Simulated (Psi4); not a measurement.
# CClF3 (SMILES FC(F)(F)Cl): M06-2X/def2-SVPD

What is the energy change on altering one bond length of CClF3 at M06-2X/def2-SVPD? 

The calculation is run with Psi4 1.11.

1 further run of the same task is left out (it didn't finish).

**Measured values to compare with.**

From NIST CCCBDB, for the gas: dipole moment 0.5 D.

The results are compared with them further down.

### Step 1. The structure to begin with

CClF3 has 5 atoms, charge 0, and is taken as a singlet. As SMILES, `FC(F)(F)Cl`. The coordinates come from a PBE0-D4/def2-TZVP relaxation.

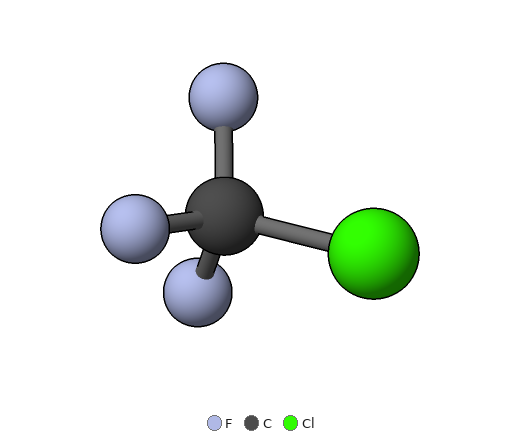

The structure, seen from a chosen angle (fluorine light blue, carbon dark grey, chlorine green).

### Step 2. Energy and forces at M06-2X/def2-SVPD

File input.inp:

```
memory 1600 MB

molecule {
  0 1
  F
  C 1 R2
  F 2 R3 1 A3
  F 2 R4 1 A4 3 D4
  Cl 2 R5 1 A5 3 D5

  R2 = 1.321717
  R3 = 1.32177
  A3 = 108.70687
  R4 = 1.321754
  A4 = 108.70932
  D4 = -118.17671
  R5 = 1.755526
  A5 = 110.225
  D5 = 120.90719
  symmetry c1
  no_reorient
  no_com
}

set {
  puream               true
  e_convergence        1e-09
  d_convergence        1e-08
  scf_type             pk
  dft_radial_points    99
  dft_spherical_points 590
}

gradient('m06-2x/def2-SVPD')
```

Launch:

```
psi4 input.inp input.out -n 1
```

input.out (excerpt; [...] marks lines left out):

```text
[...]
  Running in c1 symmetry.
[...]
  Nuclear repulsion =  251.228641838567256
[...]
  Multiplicity = 1
[...]
  Nalpha       = 25
  Nbeta        = 25
[...]
    Number of basis functions: 116
[...]
   @RKS iter   1:  -797.23041761606862    6.24259e-02   4.63633e-03 DIIS/ADIIS
[...]
   @RKS iter  10:  -797.33486132876078   -2.84217e-12   7.46036e-09 DIIS
[...]
    Orbital Energies [Eh]
    ---------------------
    Doubly Occupied:
       1A   -102.693355     2A    -25.329452     3A    -25.329446
       4A    -25.329429     5A    -10.888172     6A     -9.860902
       7A     -7.588277     8A     -7.580894     9A     -7.580894
      10A     -1.496829    11A     -1.395071    12A     -1.395054
      13A     -1.005598    14A     -0.824572    15A     -0.738983
      16A     -0.738976    17A     -0.700542    18A     -0.610977
      19A     -0.610973    20A     -0.572260    21A     -0.572253
      22A     -0.547970    23A     -0.509196    24A     -0.428517
      25A     -0.428515
[...]
  @RKS Final Energy:  -797.33486132876078
   => Energetics <=
    Nuclear Repulsion Energy =            251.2286418385672562
    One-Electron Energy =               -1602.2800216985683619
    Two-Electron Energy =                 584.6785364165730243
    DFT Exchange-Correlation Energy =     -30.9620178853326848
    Empirical Dispersion Energy =           0.0000000000000000
    VV10 Nonlocal Energy =                  0.0000000000000000
    Total Energy =                       -797.3348613287607805
[...]
 Multipole Moments:
 ------------------------------------------------------------------------------------
     Multipole            Electronic (a.u.)      Nuclear  (a.u.)        Total (a.u.)
 ------------------------------------------------------------------------------------
 L = 1.  Multiply by 2.5417464519 to convert [e a0] to [Debye]
 Dipole X            :         -0.6420694            0.7724542            0.1303848
 Dipole Y            :         -0.3843525            0.4624747            0.0781223
 Dipole Z            :         -0.2757827            0.3316778            0.0558951
 Magnitude           :                                                    0.1619492
[...]
  -Total Gradient:
     Atom            X                  Y                   Z
    ------   -----------------  -----------------  -----------------
       1       -0.000076966907    -0.000035194591    -0.001369208340
       2        0.003491308129     0.002107367098     0.001471348248
       3       -0.000031360708    -0.001370929755     0.000391196020
       4       -0.001200975497     0.000596613934     0.000429708190
       5       -0.002201523425    -0.001327531653    -0.000946789100
[...]
```

Run time: 25 s. Hardware: 1 thread of Intel Xeon 6975P-C (Granite Rapids), shared host; peak memory 0.67 GiB.

### Step 3. The distorted shape

File cclf3.json:

```json
{
  "schema_name": "qcschema_input",
  "schema_version": 1,
  "molecule": {
    "schema_name": "qcschema_molecule",
    "schema_version": 2,
    "symbols": ["F", "C", "F", "F", "Cl"],
    "geometry": [-0.01718139, -2.30073778, 3.69131353, -0.42517326, -2.49273395, 1.23466957, -2.78241763, -3.23369557, 0.86957448, 1.11287483, -4.22466794, 0.30001103, 0.52213133, 2.76523624, -1.4324124],
    "molecular_charge": 0,
    "molecular_multiplicity": 1,
    "fix_symmetry": "c1"
  },
  "driver": "gradient",
  "model": {
    "method": "m06-2x",
    "basis": "def2-SVPD"
  },
  "keywords": {
    "puream": true,
    "e_convergence": 1e-09,
    "d_convergence": 1e-08,
    "scf_type": "pk",
    "dft_radial_points": 99,
    "dft_spherical_points": 590
  }
}
```

Launch:

```
psi4 --qcschema cclf3.json -n 1 --memory 1600MB
```

stdout (excerpt; [...] marks lines left out):

```text
[...]
  Running in c1 symmetry.
[...]
  Nuclear repulsion =  205.325110075273813
[...]
  Multiplicity = 1
[...]
  Nalpha       = 25
  Nbeta        = 25
[...]
    Number of basis functions: 116
[...]
   @RKS iter   1:  -796.88230904151726   -1.67023e-01   5.76848e-03 DIIS/ADIIS
[...]
   @RKS iter  13:  -797.17483358219170   -2.50111e-12   4.80722e-09 DIIS
[...]
  @RKS Final Energy:  -797.17483358219170
   => Energetics <=
    Nuclear Repulsion Energy =            205.3251100752738125
    One-Electron Energy =               -1509.9262006861970349
    Two-Electron Energy =                 538.2753361116658652
    DFT Exchange-Correlation Energy =     -30.8490790829344448
    Empirical Dispersion Energy =           0.0000000000000000
    VV10 Nonlocal Energy =                  0.0000000000000000
    Total Energy =                       -797.1748335821916953
[...]
 Multipole Moments:
 ------------------------------------------------------------------------------------
     Multipole            Electronic (a.u.)      Nuclear  (a.u.)        Total (a.u.)
 ------------------------------------------------------------------------------------
 L = 1.  Multiply by 2.5417464519 to convert [e a0] to [Debye]
 Dipole X            :         -0.4454859            0.2289740           -0.2165119
 Dipole Y            :         -2.4726981            1.2707078           -1.2019903
 Dipole Z            :          1.2543476           -0.6445491            0.6097985
 Magnitude           :                                                    1.3651053
[...]
  -Total Gradient:
     Atom            X                  Y                   Z
    ------   -----------------  -----------------  -----------------
       1       -0.000618341062    -0.022575513771     0.034985300955
       2        0.009782069201     0.054173769674    -0.027450951870
       3       -0.026186339764    -0.031129368096     0.009000328755
       4        0.009823290682    -0.040290701294     0.003686817247
       5        0.007168733361     0.039795826089    -0.020186355334
[...]
```

The result, in JSON:

```text
{
 "driver": "gradient",
 "model": {
  "method": "m06-2x",
  "basis": "def2-SVPD"
 },
 "success": true,
 "return_result": [-0.0006183410622213927, -0.022575513771022414, 0.03498530095548261, 0.0097820692008358, 0.05417376967423013, -0.027450951870123155, -0.026186339764208616, -0.03112936809594697, 0.009000328755265085, 0.009823290681741037, -0.04029070129365375, 0.0036868172469760527, 0.007168733360740658, 0.03979582608920206, -0.020186355333583608],
 "properties": {
  "calcinfo_nbasis": 116,
  "calcinfo_nmo": 116,
  "calcinfo_nalpha": 25,
  "calcinfo_nbeta": 25,
  "calcinfo_natom": 5,
  "nuclear_repulsion_energy": 205.3251100752738,
  "return_energy": -797.1748335821917,
  "return_gradient": [-0.0006183410622213927, -0.022575513771022414, 0.03498530095548261, 0.0097820692008358, 0.05417376967423013, -0.027450951870123155, -0.026186339764208616, -0.03112936809594697, 0.009000328755265085, 0.009823290681741037, -0.04029070129365375, 0.0036868172469760527, 0.007168733360740658, 0.03979582608920206, -0.020186355333583608],
  "scf_one_electron_energy": -1509.926200686197,
  "scf_two_electron_energy": 538.2753361116659,
  "scf_xc_energy": -30.849079082934445,
  "scf_dipole_moment": [-0.21651190843319945, -1.20199031029627, 0.609798523756079],
  "scf_total_energy": -797.1748335821917,
  "scf_total_gradient": [-0.0006183410622213927, -0.022575513771022414, 0.03498530095548261, 0.0097820692008358, 0.05417376967423013, -0.027450951870123155, -0.026186339764208616, -0.03112936809594697, 0.009000328755265085, 0.009823290681741037, -0.04029070129365375, 0.0036868172469760527, 0.007168733360740658, 0.03979582608920206, -0.020186355333583608],
  "scf_iterations": 13
 }
}
```

It took 28 s on 1 thread of Intel Xeon 6975P-C (Granite Rapids), shared host; peak memory 0.68 GiB.

### Step 4. What came out

Level: M06-2X/def2-SVPD.

| quantity | value |
| --- | --- |
| first shape: total energy | -797.33486 Eh |
| first shape: dipole moment | 0.41 D |
| first shape: HOMO energy | -11.66 eV |
| first shape: LUMO energy | 0.52 eV |
| first shape: HOMO–LUMO gap | 12.18 eV |
| first shape: largest force on an atom | 0.223 eV/Å |
| distorted shape: total energy | -797.17483 Eh |
| distorted shape: dipole moment | 3.47 D |
| distorted shape: HOMO energy | -10.08 eV |
| distorted shape: LUMO energy | -5.69 eV |
| distorted shape: HOMO–LUMO gap | 4.39 eV |
| distorted shape: largest force on an atom | 3.163 eV/Å |
| energy change with the C2–Cl5 bond stretched from 1.756 to 3.160 Å | 4.355 eV |

With the C2–Cl5 bond stretched from 1.756 to 3.160 Å the energy rises by 4.35 eV (100 kcal/mol). The first shape isn't relaxed at this level, so the change isn't measured from a minimum. A restricted reference can't describe the breaking bond well at this length. Experiment gives 0.50 D for the dipole moment (NIST CCCBDB), so the computed value is 0.09 D (18 %) too low.
